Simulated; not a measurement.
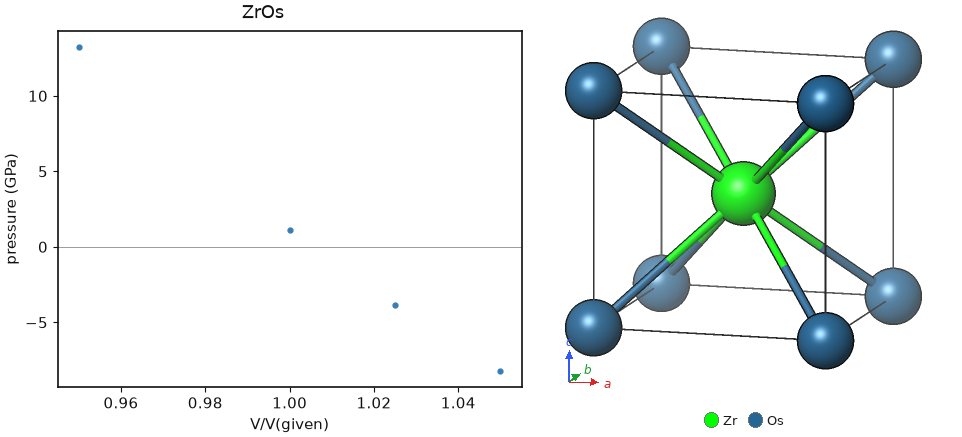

The figure shows the pressure against V/V(given) for ZrOs, space group Pm-3m (No. 221). The conventional cell is drawn beside the plot.

Starting cell:
```
CELL_PARAMETERS angstrom
3.27649 0.00000 0.00000
0.00000 3.27649 0.00000
0.00000 0.00000 3.27649
ATOMIC_POSITIONS crystal
Zr 0.50000 0.50000 0.50000
Os 0.00000 0.00000 0.00000
```

Computed with an electronic-structure code: periodic Kohn-Sham DFT of a crystal at fixed atoms, scaled to the stated factor times the given cell; pressure positive in compression. Level: PBE.

```json
{"setting": "method", "value": "frozen-core PAW"}
{"setting": "relativity", "value": "scalar"}
{"setting": "k mesh", "value": "11×11×11"}
{"setting": "occupations", "value": "Fermi–Dirac"}
{"setting": "smearing width", "value": "0.05 eV"}
{"setting": "wave cutoff", "value": "420 eV"}
{"setting": "PAW set", "value": "soft_2"}
```

V(given) is 17.59 Å³/atom.

The point at V/V(given) 0.975 is left out of the plot. What does the calculation give there?

```
V/V(given)  pressure (GPa)
     0.975             6.8
```

Note: no spin-orbit coupling on heavy atoms.

Cost: 5 timed runs behind this (inputs of 2 atoms) needed 2.8 to 12 s of wall time each (median 3 s), on one thread (processor not recorded). The program was a development build.
